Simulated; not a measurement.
# Angle-resolved view of the (100) face of Sb (5-atom slab), part 2 of 3

Aim: the bands that angle-resolved photoemission would see on the (100) face of Sb (5-atom slab), and the vacuum level.

DFT, r2SCAN, plane-wave PAW, default files, scalar-relativistic (the session's first sound run).

So far, work function, upper face (eV): step 3 (relaxation) 4.29.

This is not the structure that Sb takes at ambient pressure and room temperature (space group No. 166); it is a model or a phase of other conditions.

## (4) Layer-resolved bands, DOS and potential

This is the main run. States are solved along the surface zone's path and weighed by where they lie along the normal, since photoemission sees the top layers.

input.yaml

```yaml
crystal:
  lattice:
    - [3.16, 0.0, 0.0]
    - [0.0, 3.16, 0.0]
    - [0.0, 0.0, 26.64]
  atoms:
    - { symbol: Sb, position: [1.0, 1.0, 0.7279565074] }
    - { symbol: Sb, position: [1.0, 1.0, 0.6188816541] }
    - { symbol: Sb, position: [1.0, 1.0, 0.5] }
    - { symbol: Sb, position: [1.0, 1.0, 0.3811183459] }
    - { symbol: Sb, position: [1.0, 1.0, 0.2720434926] }
kpoints:
  mp_grid: { grid: [12, 12, 1] }
scf:
  occupations: { method: fermi_dirac, width: 0.05 }
  n_extra_bands: 10
hamiltonian:
  xc: r2scan
  pseudopotentials: { kind: paw }
output:
  forces: true
  write_potential: true
  volumetric_format: []
  efg: { contact_densities: true }
  dos:
    projected: true
    de: 0.05
    e_range: [-30, 12]
    method: { smearing: { sigma: 0.15, scheme: gaussian } }
  eigenstates:
    kpoints:
      - [0.5, 0.5, 0.0]
      - [0.475, 0.475, 0.0]
      - [0.45, 0.45, 0.0]
      - [0.425, 0.425, 0.0]
      - [0.4, 0.4, 0.0]
      - [0.375, 0.375, 0.0]
      # [... 40 more points ...]
      - [0.5, 0.42857143, 0.0]
      - [0.5, 0.46428571, 0.0]
    e_range: [-8.0, 4.0]
    unfold:
      supercell_matrix: [[1, 0, 0], [0, 1, 0], [0, 0, 1]]
      layers:
        axis: 3
        edges: [0.121894, 0.326581, 0.445462, 0.554538, 0.673419, 0.878106]
```

Launch:

```sh
$ dft run input.yaml --threads 4 --pin off --max-ram 8192MiB --backend cpu --events-out ev --progress --plain --runs-dir out
```

Numbers of over 12 decimals in the logs are rounded to 6 here.

Output:

```text
[...]
Crystal: 5 atoms, lattice volume = 266.016 Å³
Basis set: ecut = 500 eV, 6717 PW (Γ), exchange–correlation on 96×96×800 points (64 copies of the dense FFT grid, shifted against one another)
Bands: 48, of which v1, the nominal top of the filled ones, is band 38 counted from 1 (37 counted from 0)
Symmetry: 16 space group operations
[...]
k-points: 28 of 144
[...]
SCF iter   1: F=—  HF=-32494.785392 eV  |F-HF|=—  |Δ(HF+E_count)|=         —  Δρ=3.62e-3  dr2=2.77e-2  dr2_τ=2.36e-3  ethr=1.77e-3  ⟨swp⟩=10.9  Hψ=6307  notcnv=0  defer=13
[...]
SCF iter   7: F=-32494.807900 eV  HF=-32494.807900 eV  |F-HF|=1.08e-8  |Δ(HF+E_count)|=   4.02e-8  Δρ=2.12e-6  dr2=2.19e-8  dr2_τ=8.29e-10  ethr=1.33e-10  ⟨swp⟩=18.0  Hψ=10981  notcnv=0
SCF 1 converged in 7 iterations: F = -32494.807900 eV  dr2 = 2.19e-8
[...]
SCF converged after 7 iterations
Free energy (F): -32494.807900 eV
[...]
Internal energy: -32494.776125 eV  (E = F + TS)
E sigma→0 (E₀):  -32494.792013 eV
Entropy (-TS):   -0.031776 eV (-6.355 meV/atom)
Fermi energy:    3.675459 eV
[...]
--- Forces (eV/Å), atoms counted from 1 ---
  atom   1  Sb     0.00000000     0.00000000     0.04111293
  atom   2  Sb     0.00000000    -0.00000000    -0.11044420
  atom   3  Sb     0.00000000    -0.00000000     0.00000000
  atom   4  Sb     0.00000000    -0.00000000     0.11044420
  atom   5  Sb     0.00000000     0.00000000    -0.04111293
  max |Σ_I F_I| component: 5.74e-27 eV/Å
[...]
atom   1  Sb V_zz =    -9.826009   η = 0.0000   by run symmetry: allowed
            electrostatic potential = -8402.742395 V   contact ρ = 1349279.039596 e/Å³
  atom   2  Sb V_zz =    -1.094842   η = 0.0000   by run symmetry: allowed
            electrostatic potential = -8402.598977 V   contact ρ = 1349273.306014 e/Å³
  atom   3  Sb V_zz =    -3.785790   η = 0.0000   by run symmetry: allowed
            electrostatic potential = -8402.603154 V   contact ρ = 1349279.549306 e/Å³
  atom   4  Sb V_zz =    -1.094842   η = 0.0000   by run symmetry: allowed
            electrostatic potential = -8402.598977 V   contact ρ = 1349273.306014 e/Å³
  atom   5  Sb V_zz =    -9.826009   η = 0.0000   by run symmetry: allowed
            electrostatic potential = -8402.742395 V   contact ρ = 1349279.039596 e/Å³
--- Band table (eV; the first three rows and the last of 28) ---
  k-point 0: bands = [... 34 lower, 5.8804, 6.8060, 6.8060, 7.0121, 7.0121, 7.7301, 7.7301, 7.7717, ... 6 higher]
  k-point 1: bands = [... 34 lower, 5.6343, 5.8075, 6.0207, 6.5715, 6.9031, 7.1093, 7.3697, 7.7248, ... 6 higher]
  k-point 2: bands = [... 34 lower, 3.8350, 4.3745, 4.6631, 5.3650, 5.7512, 6.2841, 7.1838, 7.3903, ... 6 higher]
  k-point 27: bands = [... 34 lower, 0.8578, 0.8578, 1.5788, 1.5788, 1.8854, 1.8854, 2.3263, 3.6834, ... 6 higher]
```

It took 20 s on 4 threads of Arm Neoverse V2, shared host; peak memory 1.3 GiB.

Numbers from this step:

| Item | Value |
| --- | --- |
| free energy | -32494.8079 eV |
| energy at zero smearing | -32494.7920 eV |
| smearing term TS | 0.03178 eV |
| Fermi energy | 3.675 eV |
| share of occupied states in no projected shell | 0.0029 of the occupied states in the window |
| DOS at the Fermi level | 3.850 states/eV/cell |
| work function, upper face | 4.264 eV |
| work function, lower face | 4.264 eV |

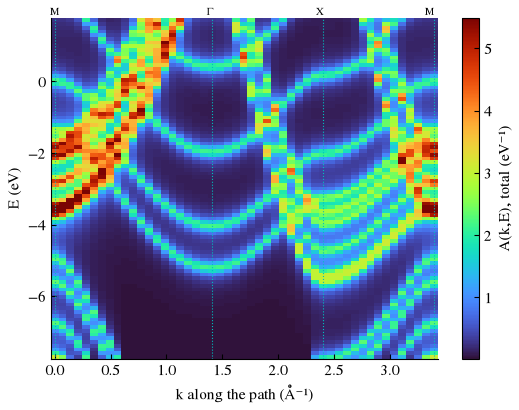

A(k,E), total over k along the path and E. Zero: Fermi level.

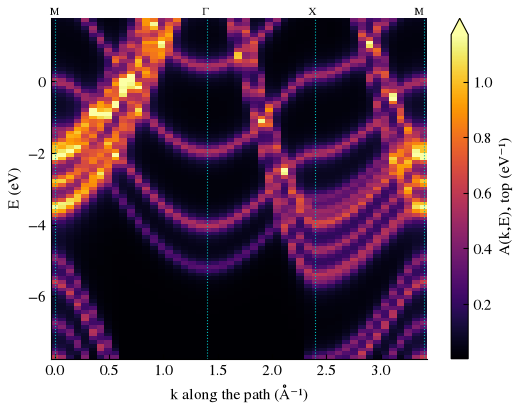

A(k,E), top over k along the path and E. Zero: Fermi level.

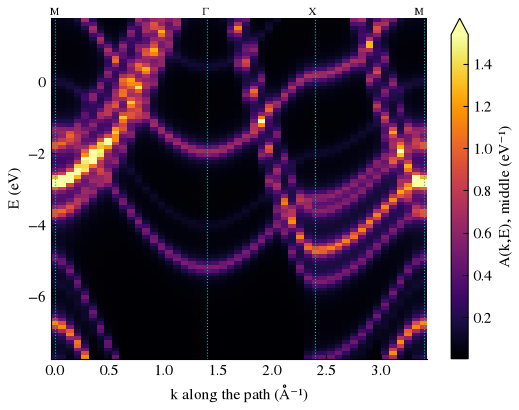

A(k,E), middle over k along the path and E. Zero: Fermi level.

Peaks of A(k,E) at the labelled points: for each region the eleven nearest the zero at most, each over 6 % of that point's highest, and the highest may be left out; weight and spread sum the levels within three half widths or 0.3 eV, so near peaks share levels. Peaks of the spectral function, the first 40 of 55 rows:

```tsv
point	weight on	E (eV)	A (1/eV)	weight near the peak	rms spread of levels (eV)
M	total	-3.62	6.228	4	0.1
M	total	-3.52	6.28	4	0.1
M	total	-2.82	4.904	2	0
M	total	-2.08	5.462	4	0.153
M	total	-1.8	5.489	4	0.153
M	total	-1.36	2.87	3	0.208
M	total	0	2.252	1	0
M	top	-5.62	0.609	0.267	0
M	top	-4.96	0.459	0.189	0
M	top	-3.48	1.182	0.669	0.095
M	top	-2.82	1.053	0.432	0
M	top	-2.1	1.404	0.895	0.148
M	top	-1.82	1.016	0.895	0.148
M	top	-1.36	0.477	0.485	0.205
M	top	0	0.557	0.251	0
M	middle	-6.78	1.16	0.54	0
M	middle	-4.94	0.486	0.211	0
M	middle	-3.66	1.032	0.454	0.031
M	middle	-2.82	2.286	1.049	0
M	middle	-1.78	1.043	0.689	0.219
M	middle	-1.36	0.629	0.672	0.21
M	middle	0	0.147	0.056	0
Γ	total	-5.22	2.164	1	0
Γ	total	-4.04	2.174	1	0
Γ	total	-1.98	2.153	1	0
Γ	total	0.42	2.167	1	0
Γ	top	-5.22	0.297	0.135	0
Γ	top	-4.04	0.56	0.26	0
Γ	top	-1.98	0.552	0.257	0
Γ	top	0.42	0.545	0.253	0
Γ	middle	-5.22	0.531	0.249	0
Γ	middle	-4.04	0.097	0.04	0
Γ	middle	-1.98	0.68	0.319	0
Γ	middle	0.42	0.132	0.058	0
X	total	-5.56	3.031	2	0.105
X	total	-5.42	3.066	2	0.105
X	total	-4.74	2.444	1	0
X	total	-3.98	2.699	2	0.172
X	total	-3.64	2.824	3	0.3
X	total	-3.26	2.566	2	0.195
```

The DOS has structure finer than the step of the table below, so its rows give means over 2.5 eV, whole bins alone (the curve runs from -30.0 to 4.42 eV). Peaks (eV: height): total -29.88: 133; Sb 5p -3.17: 4.02, -1.77: 4.56, 0.12: 3.57, 2.02: 3.43; Sb 5s -10.28: 2.49, -9.78: 2.09, -7.17: 0.861, 0.03: 0.411; Sb 4d -29.88: 133.

The DOS by E, zero at the Fermi level; means over each step; values in states/eV/cell:

```tsv
E (eV)	total	Sb 5p	Sb 5s	Sb 4d
-15.0	0	0	0	0
-12.5	0.587	0.109	0.477	0
-10.0	2.16	0.432	1.72	0.00169
-7.5	1.15	0.218	0.932	7.9e-4
-5.0	1.29	1.16	0.125	8.6e-4
-2.5	3.61	3.35	0.221	0.00340
0.0	2.49	2.17	0.255	0.00281
2.5	2.92	2.34	0.182	0.00185
```

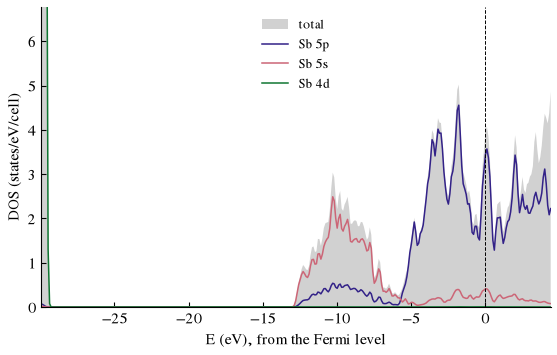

DOS, plotted against E. The peaks of deep states run off the scale.

Sums over each group's atoms; a table of it gives point samples, which can step over narrow peaks. The DOS of the group by E, zero at the Fermi level; 7 of 12 lines; values in states/eV:

```tsv
E (eV)	other layers: Sb 5p	layer 3: Sb 5p	other layers: Sb 5s	layer 1: Sb 5p	layer 2: Sb 5p	layer 3: Sb 5s	layer 2: Sb 5s
-15	0	0	0	0	0	0	0
-10	0.184	0.101	0.803	0.0876	0.0963	0.401	0.396
-5	0.554	0.261	0.0388	0.203	0.352	0.0154	0.0180
0	1.32	0.651	0.167	0.699	0.616	0.0624	0.102
```

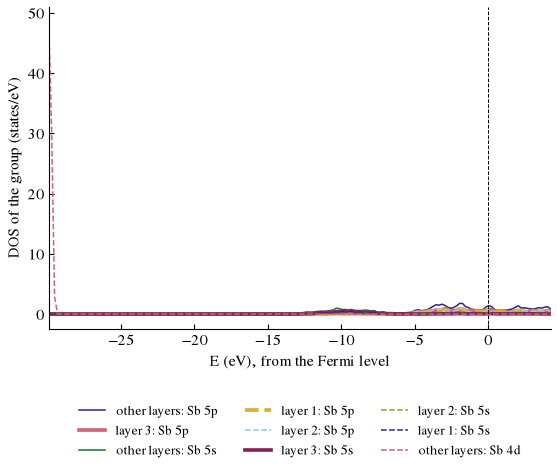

DOS of the group, plotted against E.

Simulated valence spectra by photon energy, shown to 13 eV, since a deeper line would dwarf them at some energies; the 100 % can be that line's tail at the edge; this run's widths, added to any smearing of the DOS itself: Gaussian 0.6 eV, Lorentzian 0.05 eV plus 0.05 an eV of depth. The intensity by binding energy, zero at the Fermi level; values in % of the maximum within 13 eV:

```tsv
binding energy (eV)	21.2 eV	150 eV	600 eV	1486.7 eV	5950 eV
0	37.2	28.2	41.4	40.5	35.9
2	97.2	64.7	97.1	97.0	85.4
4	66.2	39.8	65.0	64.6	54.8
6	6.28	19.6	22.2	20.0	20.6
8	8.72	71.9	62.5	58.7	71.4
10	12.0	99.9	86.3	81.6	99.9
12	-	42.2	42.4	38.0	42.9
```

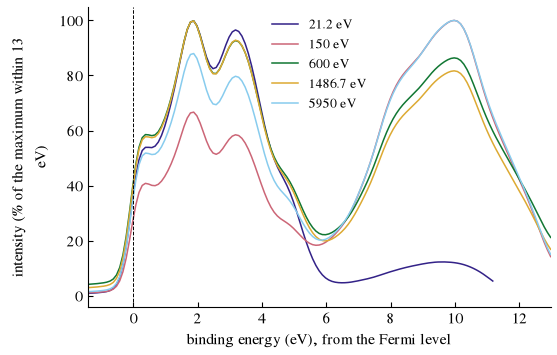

Intensity against binding energy.

Maxima picked by a test of local sharpness, so broad peaks and shoulders can be missing; peaks within 0.45 eV of a curve's cut are left out. Valence peaks, by row:

```tsv
photon energy (eV)	binding energy (eV)	height (% of the maximum within 13 eV)	main shell	its share (%)
21.2	3.2	96.54	Sb 5p	99.97
21.2	1.85	100	Sb 5p	99.95
150	10	100	Sb 5s	93.55
150	3.2	58.47	Sb 5p	81.55
150	1.85	66.81	Sb 5p	74.44
150	0.4	40.82	Sb 5p	66.21
600	10	86.38	Sb 5s	79.01
600	3.2	92.7	Sb 5p	86.3
600	1.85	100	Sb 5p	82.67
600	0.4	58.59	Sb 5p	75.96
1487	9.95	81.67	Sb 5s	81.29
1487	3.2	92.85	Sb 5p	88.72
1487	1.85	100	Sb 5p	84.95
1487	0.4	57.83	Sb 5p	78.93
5950	9.95	100	Sb 5s	90.21
5950	3.2	79.74	Sb 5p	86.63
5950	1.85	88.14	Sb 5p	80.73
5950	0.4	51.86	Sb 5p	73.65
```

The planar mean, electrostatic potential oscillates, so the rows of the table below give means over windows of 3.06 Å about each position, cut where the curve ends. Its maxima inside the range that stand out by 2 % of the span (Å: eV): 8.7: 1.88, 11.7: 2.60, 14.9: 2.60, 18.0: 1.88. Its minima: 7.3: -9.05, 10.1: -9.14, 13.3: -9.14, 16.5: -9.14, 19.3: -9.05.

From the Fermi level. Planar mean, electrostatic potential against z; means over each step:

```tsv
z (Å)	planar mean, electrostatic potential (eV)
1.53	4.26
4.59	3.90
7.65	-3.56
10.71	-3.34
13.77	-3.34
16.83	-3.62
19.89	-2.95
22.95	4.23
26.01	4.26
```

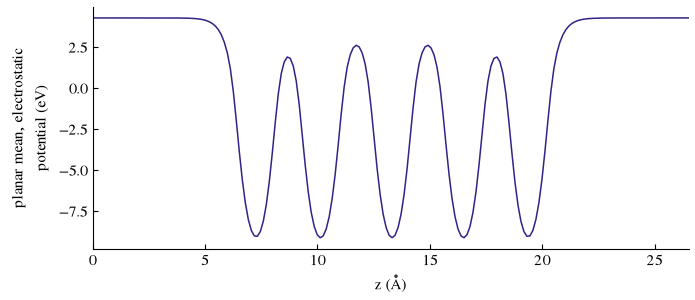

Planar mean, electrostatic potential, plotted against z.

Sums over each group's atoms; left-over states aren't shared out by site; the window's lower edge cuts through Sb 4d, whose entries are artefacts of the cut. Site centres, by row:

```tsv
group	element	shell	occupied states	centre of occupied part (eV)	centre up to the window's top (eV)
layer 1	Sb	5s	1.815	-8.652	-7.833
layer 1	Sb	5p	3.165	-3.232	-1.04
layer 1	Sb	4d	9.574	-29.79	-29.78
layer 2	Sb	5s	1.787	-8.783	-7.788
layer 2	Sb	5p	3.155	-3.679	-1.27
layer 2	Sb	4d	6.827	-29.89	-29.88
layer 3	Sb	5s	1.809	-8.734	-7.835
layer 3	Sb	5p	3.176	-3.403	-1.19
layer 3	Sb	4d	7.862	-29.88	-29.87
other layers	Sb	5s	3.602	-8.717	-7.81
other layers	Sb	5p	6.32	-3.455	-1.154
other layers	Sb	4d	16.4	-29.83	-29.82
```

The broadened DOS, unweighted empty DOS has structure finer than the step of the table below, so its rows give means over 0.5 eV, whole bins alone (the curve runs from -0.925 to 3.77 eV). Peaks (eV: height): 0.28: 2.64.

Broadened DOS, unweighted empty DOS against E, zero at the Fermi level; means over each step:

```tsv
E (eV)	broadened DOS, unweighted empty DOS (states/eV/cell)
-0.5	0.188
0.0	1.75
0.5	2.41
1.0	2.10
1.5	2.33
2.0	2.98
2.5	2.84
3.0	3.01
3.5	3.52
```

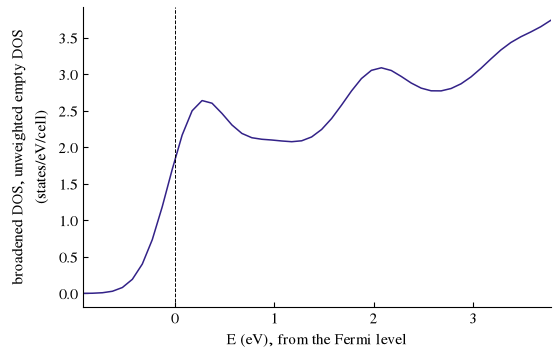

Broadened DOS, unweighted empty DOS against E.

The spectra weight each projected shell by its atomic cross section (Dirac–Hartree–Slater) and angular factor, for linear light with the analyser at 30° from the polarisation. Broadening, on top of any smearing of the DOS itself: a Gaussian of 0.6 eV and a Lorentzian of 0.05 eV plus 0.05 times the binding energy (full widths), Fermi edge at 77 K. Each atom is damped by exp[−depth/(λ cos θ)], θ = 0° from the normal, λ from the universal curve. Curves are cut 10 eV under the photon energy, above any shell that the free atom's threshold puts out of reach, or at the lower edge of the window: 11.2 eV at 21.2 eV, 30 eV at 150 eV, 30 eV at 600 eV, 30 eV at 1486.7 eV and 30 eV at 5950 eV. Dipole terms alone, which is rough above 3 keV; no background, satellites or final-state effects.

Share of each shell in the spectrum's area (%), by photon energy:

```tsv
shell	21.2 eV	150 eV	600 eV	1486.7 eV	5950 eV
Sb 5s	0.3	42.7	4.9	7.4	27.7
Sb 5p	99.7	19.6	5.2	8.2	19.0
Sb 4d	0.0	37.8	89.9	84.4	53.2
```

The window's lower edge cuts through Sb 4d, so the shares at energies that reach it are artefacts of the cut.

Cross sections used, in Mb an electron:

```tsv
shell	21.2 eV	150 eV	600 eV	1486.7 eV	5950 eV
Sb 5s	0.016	0.023	0.0034	7.3e-4	5.3e-5
Sb 5p	0.97	0.010	0.0022	5.0e-4	2.4e-5
Sb 4d	-	0.035	0.033	0.0043	6.1e-5
```

Regions along c: top from 17.9 to 23.4 Å, middle from 11.9 to 14.8 Å.

States with weight above 0.08 nearest the zero at M of the zone, within the window kept, -8.0 to 1.8 eV (levels that the program groups as degenerate share a row):

```tsv
E (eV)	weight, total	weight, top	weight, middle
-6.77	1.00	0.18	0.54
-5.61	1.00	0.27	0.04
-4.95	1.00	0.19	0.21
-3.67	2.00	0.24	0.44
-3.47	2.00	0.43	0.01
-2.82	2.00	0.43	1.05
-2.10	2.00	0.56	0.02
-1.79	2.00	0.33	0.44
-1.35	1.00	0.15	0.23
0.01	1.00	0.25	0.06
```

States with weight above 0.08 nearest the zero at Γ of the zone, within the window kept, -8.0 to 1.8 eV (levels that the program groups as degenerate share a row):

```tsv
E (eV)	weight, total	weight, top	weight, middle
-5.22	1.00	0.14	0.25
-4.04	1.00	0.26	0.04
-1.98	1.00	0.26	0.32
0.41	1.00	0.25	0.06
```

States with weight above 0.08 nearest the zero at X of the zone, within the window kept, -8.0 to 1.8 eV (levels that the program groups as degenerate share a row):

```tsv
E (eV)	weight, total	weight, top	weight, middle
-7.76	1.00	0.18	0.22
-5.61	1.00	0.12	0.23
-5.39	1.00	0.22	0.01
-4.73	1.00	0.22	0.51
-3.99	1.00	0.28	0.01
-3.64	1.00	0.16	0.23
-3.25	1.00	0.14	0.24
-2.02	1.00	0.26	0.04
0.18	1.00	0.25	0.34
```

The largest force component on a free atom is 0.110 eV/Å, so the geometry isn't quite at rest for these settings. At the Fermi level the DOS is 3.85 states/eV a cell, and on the broadened curves Sb 5p holds 87 % of the total there.

(Part 2 of 3 ends here.)

[Logs are printed without paths, hosts, clocks, repeated set-up lines and the standing remarks that a program may print on its own settings, such as how far it seeks lower states.]

[Hosts, paths, dates, database ids (printed as entryN), source tags and the programs' standing remarks are cut or masked in the printed files.]

[Maps of the electrostatic potential energy from the program leave out the sawtooth potential of an applied field or a dipole correction, so their vacuum need not be flat; work functions include it.]
